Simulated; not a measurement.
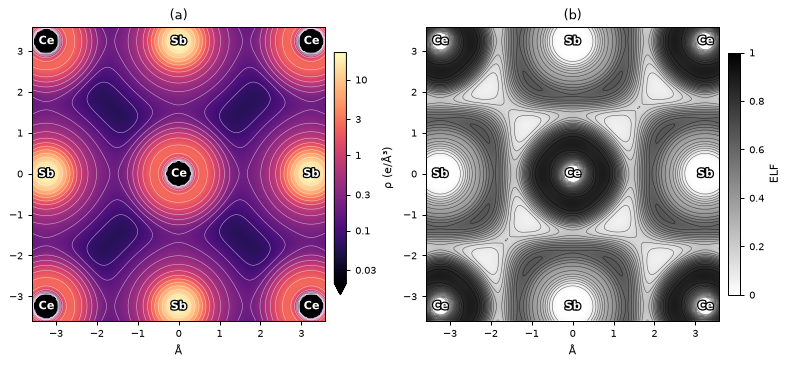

*CeSb. (a) valence electron density; (b) ELF on the (100) plane of the conventional cell.*

Space group Fm-3m; the SCF solution may not be the lowest one; no Hubbard U on the f states and no spin–orbit coupling; spin-polarised.

Theory: the program Kohn-Sham DFT of a periodic cell, revPBE, built-in PAW.

In a PAW calculation such maps are meaningful between the atoms, not at the nuclei.

Question: Describe what can be read from this map.

Answer:
- Atoms in the plane: Ce and Sb.
- Ce–Sb (3.24 Å): the density is about 0.2 e/Å³ at the midpoint; the ELF peaks at about 0.60 in the valence shell of Sb, 1.3 Å from its nucleus, and drops to about 0.25 between the two atoms.
- Between the atoms the lowest density in this plane is 0.06 e/Å³.
- The features right at Ce lie inside the PAW spheres, where the map follows smoothed inner orbitals and isn't to be read closely.

Question: Which magnetic arrangement did the calculation end in?

Answer: Parallel moments, as they must be, since the calculation's own cell holds one magnetic site; site moments Ce: +0.9 μB (×4) in one cell of 8 atoms.

The revPBE single point behind this (2 atoms in its input) took 2.9 s (wall time) on 2 threads of Intel Xeon Platinum 8581C (Emerald Rapids), with a peak memory of 0.49 GiB. Command: `dft run input.yaml --threads 2 --pin off --max-ram 5120MiB --backend cpu --events-out ev --progress --plain --runs-dir out`. The host was shared, so the time is rough. The program was a development build.
